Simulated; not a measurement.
# BFGeH₃N: single points with varied inputs

Aim: run BFGeH₃N under a spread of inputs, and see what each costs and gives.

Method: the settings change from run to run; program: unnamed code, Gaussian basis.

## Step 1: The relaxed structure

The geometry comes from an earlier relaxation with PBE0-D4 in a triple-zeta def2 set; it is a stationary point, not always the lowest conformer.

7 atoms, charge 0, spin multiplicity 1.

Atoms are counted from 1 here; the program's logs count them from 0.

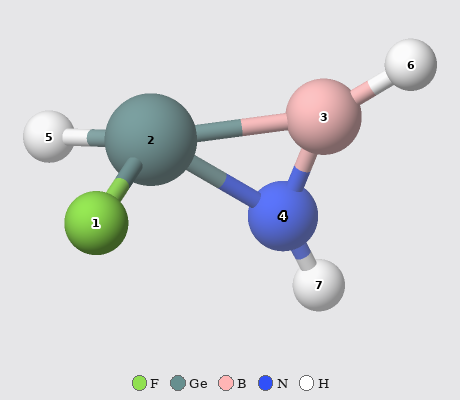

The structure; fluorine green, germanium teal, boron pink, nitrogen blue, hydrogen white; atoms are numbered from 1 in the order of the file.

As a file:

```
F    -1.6091   -1.5554   -0.5674
Ge   -0.9459    0.0526   -0.3991
B     0.3984    0.4130    1.0482
N     0.9307   -0.0752   -0.1053
H    -1.2594    0.7023   -1.7520
H     0.6954    0.7455    2.1479
H     1.8510   -0.3507   -0.4179
```

## Step 2: wB97M-V/pcseg-2

This run has charge -1, multiplicity 2.

File in.yaml:

```yaml
crystal:
  periodic: [false, false, false]
  atoms:
    - {symbol: F, position_ang: [-1.609066, -1.555397, -0.567371]}
    - {symbol: Ge, position_ang: [-0.945908, 0.052567, -0.399091]}
    - {symbol: B, position_ang: [0.398439, 0.413001, 1.048193]}
    - {symbol: N, position_ang: [0.930720, -0.075225, -0.105321]}
    - {symbol: H, position_ang: [-1.259406, 0.702273, -1.751977]}
    - {symbol: H, position_ang: [0.695394, 0.745507, 2.147871]}
    - {symbol: H, position_ang: [1.851028, -0.350726, -0.417906]}
basis:
  gaussian: {orbitals: pcseg-2}
total_charge: -1
magnetization: {spin_polarized: true, initial_magnetization: 1}
hamiltonian: {xc: {name: wB97M-V}}
```

Started as:

```
$ dft run in.yaml --threads 2 --pin off --events-out ev --progress --plain --max-ram 4352MiB
```

What it wrote:

```text
Functional definition: wB97M-V
  name "wB97M-V"
  cite "Mardirossian & Head-Gordon, J. Chem. Phys. 144, 214110 (2016) doi:10.1063/1.4952647"
  cite "Becke, J. Chem. Phys. 107, 8554 (1997) doi:10.1063/1.475007"
  cite "Vydrov & Van Voorhis, J. Chem. Phys. 133, 244103 (2010) doi:10.1063/1.3521275"
  # Of w^i u^j: cxij and so on, Table III.
  parameter omega = 0.3/bohr
  parameter cx = 0.15
  parameter cx01 = 1.007
  parameter cx10 = 0.259
  parameter css00 = 0.443
  parameter css04 = -1.437
  parameter css10 = -4.535
  parameter css20 = -3.390
  parameter css43 = 4.278
  parameter cos00 = 1.000
  parameter cos10 = 1.358
  parameter cos20 = 2.924
  parameter cos21 = -8.812
  parameter cos60 = -1.390
  parameter cos61 = 9.142
  parameter b = 6.0
  parameter c = 0.01
  gx(w, u) = 1 - cx + cx01*u + cx10*w
  gss(w, u) = css00 + css04*u^4 + css10*w + css20*w^2 + css43*w^4*u^3
  gos(w, u) = cos00 + cos10*w + (cos20 + cos21*u)*w^2 + (cos60 + cos61*u)*w^6
  exchange = spin_sum(e_x_unif_sr(omega)*gx(b97_w, b97_u_x)) + cx*exact_x_sr(omega) + exact_x_lr(omega)
  correlation = spin_sum(e_c_pw_mod_same_spin*gss(b97_w, b97_u_same))
      + integral(e_c_pw_mod_opposite_spin*gos(b97_w_opposite, b97_u_opposite)) + vv10(b, c)
1013 factors; their error is unknown
235 factors; integrals over basis functions are off by at most 1.0e-5 eV
mean field evaluation 1: about -61443.5622 eV, gradient 3.1e1 eV
mean field evaluation 2: about -61441.9842 eV, gradient 3.7e1 eV
mean field evaluation 4: about -61447.7675 eV, gradient 1.9e0 eV
mean field evaluation 8: about -61447.7844 eV, gradient 1.1e-1 eV
mean field evaluation 16: about -61447.8926 eV, gradient 3.8e-2 eV
mean field evaluation 32: about -61447.8950 eV, gradient 1.2e-2 eV
mean field evaluation 64: about -61447.8514 eV, gradient 1.8e-1 eV
mean field -61447.89496527 eV, -2258.1684890946 hartree, gradient 6.3e-6 eV, S^2 0.753006; 4 other end points of the search recorded, 0 dependent functions left out
reference -61447.89501822 eV, -2258.1684910405 hartree; 29, 28 occupied and 146, 147 virtual orbitals, 1013 factors
Total energy: -61447.89501822 eV, -2258.1684910405 hartree
```

Run time: 38 s. Hardware: 2 threads of Intel Xeon 6975P-C, shared host; peak memory 0.98 GiB.

⟨S²⟩ 0.753.

## Step 3: B3LYP5/6-31G

This run has charge +1, multiplicity 2, a point charge of 2.00 e beside it, the search for lower states set to light.

in.yaml, as its differences from that of step 2:

```diff
@@ -11,5 +11,6 @@
 basis:
-  gaussian: {orbitals: pcseg-2}
-total_charge: -1
+  gaussian: {orbitals: 6-31G, point_charges: [{charge: 2.00, position_ang: [6.539, -0.761, -0.800]}]}
+total_charge: 1
 magnetization: {spin_polarized: true, initial_magnetization: 1}
-hamiltonian: {xc: {name: wB97M-V}}
+hamiltonian: {xc: {name: B3LYP5}}
+scf: {lower_state_search: light}
```

Launched as before.

What it wrote:

```text
Functional definition: B3LYP5
  name "B3LYP5"
  cite "Stephens, Devlin, Chabalowski & Frisch, J. Phys. Chem. 98, 11623 (1994) doi:10.1021/j100096a001"
  cite "Becke, Phys. Rev. A 38, 3098 (1988) doi:10.1103/PhysRevA.38.3098"
  cite "Lee, Yang & Parr, Phys. Rev. B 37, 785 (1988) doi:10.1103/PhysRevB.37.785"
  cite "Vosko, Wilk & Nusair, Can. J. Phys. 58, 1200 (1980) doi:10.1139/p80-159"
  parameter a0 = 0.2
  parameter ax = 0.72
  parameter ac = 0.81
  exchange = (1 - a0 - ax)*slater_x + ax*b88_x + a0*exact_x
  correlation = (1 - ac)*vwn5_c + ac*lyp_c
684 factors; integrals over basis functions are off by at most 3.8e-4 eV
mean field evaluation 1: about -61402.5710 eV, gradient 7.0e1 eV
mean field evaluation 2: about -61273.8845 eV, gradient 1.7e2 eV
mean field evaluation 4: about -61419.3366 eV, gradient 2.4e1 eV
mean field evaluation 8: about -61421.5026 eV, gradient 3.6e-1 eV
mean field evaluation 16: about -61421.5664 eV, gradient 2.6e-3 eV
mean field -61421.56642474 eV, -2257.2009330763 hartree, gradient 4.9e-5 eV, S^2 0.752294; 0 other end points of the search recorded, 0 dependent functions left out
reference -61421.56664637 eV, -2257.2009412211 hartree; 28, 27 occupied and 34, 35 virtual orbitals, 684 factors
Total energy: -61421.56664637 eV, -2257.2009412211 hartree
```

Wall time 1.1 s (2 threads of Intel Xeon 6975P-C, shared host).

⟨S²⟩ 0.752.

## Step 4: SVWN5/cc-pVDZ

in.yaml, as its differences from that of step 3:

```diff
@@ -11,6 +11,4 @@
 basis:
-  gaussian: {orbitals: 6-31G, point_charges: [{charge: 2.00, position_ang: [6.539, -0.761, -0.800]}]}
-total_charge: 1
-magnetization: {spin_polarized: true, initial_magnetization: 1}
-hamiltonian: {xc: {name: B3LYP5}}
-scf: {lower_state_search: light}
+  gaussian: {orbitals: cc-pVDZ}
+hamiltonian: {xc: {name: SVWN5}}
+output: {forces: true}
```

The command is unchanged.

What it wrote:

```text
Functional definition: SVWN5
  name "SVWN5"
  cite "Dirac, Proc. Camb. Phil. Soc. 26, 376 (1930) doi:10.1017/S0305004100016108"
  cite "Slater, Phys. Rev. 81, 385 (1951) doi:10.1103/PhysRev.81.385"
  cite "Vosko, Wilk & Nusair, Can. J. Phys. 58, 1200 (1980) doi:10.1139/p80-159"
  exchange = slater_x
  correlation = vwn5_c
1037 factors; their error is unknown
mean field evaluation 1: about -61317.3474 eV, gradient 6.8e1 eV
mean field evaluation 2: about -61267.7771 eV, gradient 1.4e2 eV
mean field evaluation 4: about -61326.3153 eV, gradient 2.1e1 eV
mean field evaluation 8: about -61327.1171 eV, gradient 1.1e-1 eV
mean field evaluation 16: about -61327.0848 eV, gradient 2.8e-4 eV
mean field -61327.08479360 eV, -2253.7287971737 hartree, gradient 1.6e-5 eV, S^2 0.000000; 0 other end points of the search recorded, 0 dependent functions left out
the calculation of the forces begins
reference -61327.08482540 eV, -2253.7287983423 hartree; 28, 28 occupied and 56, 56 virtual orbitals, 1037 factors
Total energy: -61327.08482540 eV, -2253.7287983423 hartree
Atom 0 at    -1.609066    -1.555397    -0.567371 Å, force    -0.112068    -0.354925    -0.040941 eV/Å
Atom 1 at    -0.945908     0.052567    -0.399091 Å, force    -0.129020     0.312698     0.312027 eV/Å
Atom 2 at     0.398439     0.413001     1.048193 Å, force    -0.239022    -0.069018    -0.320576 eV/Å
Atom 3 at     0.930720    -0.075225    -0.105321 Å, force    -0.405261     0.088304     0.007501 eV/Å
Atom 4 at    -1.259406     0.702273    -1.751977 Å, force     0.016088     0.086823    -0.208055 eV/Å
Atom 5 at     0.695394     0.745507     2.147871 Å, force     0.115728     0.146957     0.486454 eV/Å
Atom 6 at     1.851028    -0.350726    -0.417906 Å, force     0.753555    -0.210840    -0.236409 eV/Å
Dipole moment:     0.379385     0.286505    -0.081863 e Å
```

It took 0.45 s on 2 threads of Intel Xeon 6975P-C, shared host.

Largest force 0.817 eV/Å, dipole 2.32 D.

## Step 5: PBE0-DH/x2c-TZVPPall

This run has multiplicity 3.

in.yaml, as its differences from that of step 4:

```diff
@@ -11,4 +11,5 @@
 basis:
-  gaussian: {orbitals: cc-pVDZ}
-hamiltonian: {xc: {name: SVWN5}}
+  gaussian: {orbitals: x2c-TZVPPall}
+magnetization: {spin_polarized: true, initial_magnetization: 2}
+hamiltonian: {xc: {name: PBE0-DH}}
 output: {forces: true}
```

Launched as before.

What it wrote:

```text
Functional definition: PBE0-DH
  name "PBE0-DH"
  cite "Brémond & Adamo, J. Chem. Phys. 135, 024106 (2011) doi:10.1063/1.3604569"
  cite "Perdew, Burke & Ernzerhof, Phys. Rev. Lett. 77, 3865 (1996) doi:10.1103/PhysRevLett.77.3865"
  parameter a = 1/2
  parameter c = 1/8
  exchange = (1 - a)*pbe_x + a*exact_x
  correlation = (1 - c)*pbe_c + c*(mp2_os + mp2_ss)
1141 factors; integrals over basis functions are off by at most 1.1e-3 eV
mean field evaluation 1: about -62018.1326 eV, gradient 4.4e1 eV
mean field evaluation 2: about -62018.2365 eV, gradient 4.4e1 eV
mean field evaluation 4: about -62024.6318 eV, gradient 1.5e1 eV
mean field evaluation 8: about -62025.8443 eV, gradient 8.5e-1 eV
mean field evaluation 16: about -62025.8863 eV, gradient 4.6e-1 eV
mean field evaluation 32: about -62026.1963 eV, gradient 1.6e0 eV
mean field -62026.21948231 eV, -2279.4215230933 hartree, gradient 1.9e-6 eV, S^2 2.010363; 4 other end points of the search recorded, 0 dependent functions left out
12 core orbitals not correlated: weight in the atoms' cores, before any rotation towards them, 1.000 or more for the frozen orbitals, at most 0.000 for the correlated occupied ones
reference -62026.21950347 eV, -2279.4215238711 hartree; 17, 15 occupied and 154, 156 virtual orbitals, 1141 factors
second order -26.46035104 eV of doubles, -0.00000000 eV of singles
the calculation of the forces begins
Total energy: -62029.52704735 eV, -2279.5430738667 hartree
Relativity: scalar
Atom 0 at    -1.609066    -1.555397    -0.567371 Å, force     0.699710    -0.558362     0.066251 eV/Å
Atom 1 at    -0.945908     0.052567    -0.399091 Å, force    -4.391540    -0.444126    -2.420562 eV/Å
Atom 2 at     0.398439     0.413001     1.048193 Å, force     4.303450    -0.043861     1.829385 eV/Å
Atom 3 at     0.930720    -0.075225    -0.105321 Å, force    -1.226887     0.695117     1.772646 eV/Å
Atom 4 at    -1.259406     0.702273    -1.751977 Å, force     0.622414     0.444282    -0.963132 eV/Å
Atom 5 at     0.695394     0.745507     2.147871 Å, force     0.102661     0.098356     0.066045 eV/Å
Atom 6 at     1.851028    -0.350726    -0.417906 Å, force    -0.109808    -0.191405    -0.350634 eV/Å
Dipole moment:     0.663651     0.312452     0.148356 e Å
```

Run time: 22 s. Hardware: 2 threads of Intel Xeon 6975P-C, shared host; peak memory 0.96 GiB.

Largest force 5.034 eV/Å, dipole 3.59 D, ⟨S²⟩ 2.010.

## Step 6: B2PLYP/6-31G

in.yaml, as its differences from that of step 5:

```diff
@@ -11,5 +11,4 @@
 basis:
-  gaussian: {orbitals: x2c-TZVPPall}
-magnetization: {spin_polarized: true, initial_magnetization: 2}
-hamiltonian: {xc: {name: PBE0-DH}}
+  gaussian: {orbitals: 6-31G}
+hamiltonian: {xc: {name: B2PLYP}}
 output: {forces: true}
```

The command is unchanged.

What it wrote:

```text
Functional definition: B2PLYP
  name "B2PLYP"
  cite "Grimme, J. Chem. Phys. 124, 034108 (2006) doi:10.1063/1.2148954"
  cite "Becke, Phys. Rev. A 38, 3098 (1988) doi:10.1103/PhysRevA.38.3098"
  cite "Lee, Yang & Parr, Phys. Rev. B 37, 785 (1988) doi:10.1103/PhysRevB.37.785"
  parameter a = 0.53
  parameter c = 0.27
  exchange = (1 - a)*b88_x + a*exact_x
  correlation = (1 - c)*lyp_c + c*(mp2_os + mp2_ss)
684 factors; integrals over basis functions are off by at most 3.8e-4 eV
mean field evaluation 1: about -61414.6506 eV, gradient 5.0e1 eV
mean field evaluation 2: about -61414.8072 eV, gradient 5.0e1 eV
mean field evaluation 4: about -61419.6460 eV, gradient 4.1e0 eV
mean field evaluation 8: about -61419.6974 eV, gradient 4.2e-1 eV
mean field evaluation 16: about -61419.6979 eV, gradient 6.7e-5 eV
mean field -61419.69792924 eV, -2257.1322671331 hartree, gradient 2.4e-6 eV, S^2 0.000000; 0 other end points of the search recorded, 0 dependent functions left out
12 core orbitals not correlated: weight in the atoms' cores, before any rotation towards them, 1.000 or more for the frozen orbitals, at most 0.000 for the correlated occupied ones
reference -61419.69807654 eV, -2257.1322725461 hartree; 16, 16 occupied and 34, 34 virtual orbitals, 684 factors
second order -17.03622726 eV of doubles, -0.00000000 eV of singles
the calculation of the forces begins
Total energy: -61424.29785789 eV, -2257.3013113932 hartree
Atom 0 at    -1.609066    -1.555397    -0.567371 Å, force    -0.488011    -0.970075    -0.077776 eV/Å
Atom 1 at    -0.945908     0.052567    -0.399091 Å, force    -0.396044     0.688197    -0.340321 eV/Å
Atom 2 at     0.398439     0.413001     1.048193 Å, force    -0.044220     0.501853     1.313185 eV/Å
Atom 3 at     0.930720    -0.075225    -0.105321 Å, force     0.984727    -0.305163    -0.643882 eV/Å
Atom 4 at    -1.259406     0.702273    -1.751977 Å, force    -0.025441     0.132691    -0.053839 eV/Å
Atom 5 at     0.695394     0.745507     2.147871 Å, force    -0.039401    -0.021523    -0.145228 eV/Å
Atom 6 at     1.851028    -0.350726    -0.417906 Å, force     0.008390    -0.025981    -0.052140 eV/Å
Dipole moment:     0.382262     0.432246    -0.029310 e Å
```

Run time: 1.8 s. Hardware: 2 threads of Intel Xeon 6975P-C, shared host.

Largest force 1.407 eV/Å, dipole 2.78 D.

(Part 1 of 2 ends here.)
